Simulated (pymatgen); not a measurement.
# AlV₂C: X-ray and neutron lines compared

AlV₂C in the hexagonal space group P6₃/mmc, with a = 2.888 Å and c = 13.105 Å (computed by DFT). Both patterns were computed from this one structure by kinematic theory, for Ag Kα radiation (0.5609 Å) and neutrons of 1.225 Å (nuclear scattering alone). The axis Q = 4π sin θ/λ doesn’t depend on the wavelength, so lines of the same planes stand at the same place.

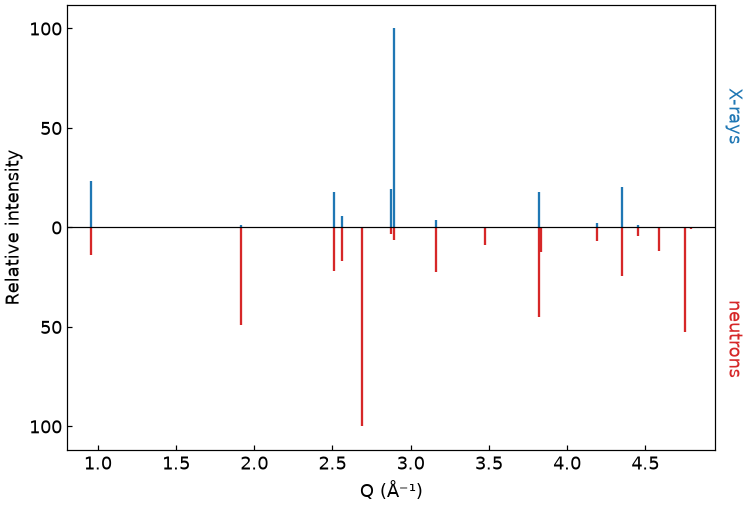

In the range that both cover, (103) (d = 2.170 Å) is the strongest line with X-rays and (102) (d = 2.336 Å) with neutrons. (004) goes from 1 % with X-rays to 49 % with neutrons. (103) goes from 100 % with X-rays to 6 % with neutrons. X-rays scatter from electrons, so V with 23 of them outweighs C with 6, and the atoms' scattering falls off towards high Q. Neutrons scatter from nuclei, without such a fall-off, and with scattering lengths that have nothing to do with the number of electrons: −0.4 fm for V, 3.4 fm for Al and 6.6 fm for C. The negative sign of V means a phase opposite to that of the other nuclei. The X-ray pattern was computed with B factors of 0.3 to 0.4 Å², the neutron pattern with the atoms at rest. Both patterns are scaled to their strongest line in the range shown; lines under about 1 % are missing. The run says nothing on whether this crystal structure is the stable one.

Wall times of the underlying runs (pymatgen, AlV2C), all on 1 thread of Intel Xeon Platinum 8488C (Sapphire Rapids), shared host:

| run | wall time |
| --- | --- |
| X-ray powder pattern | 2.1 s |
| neutron powder pattern | 2.7 s |
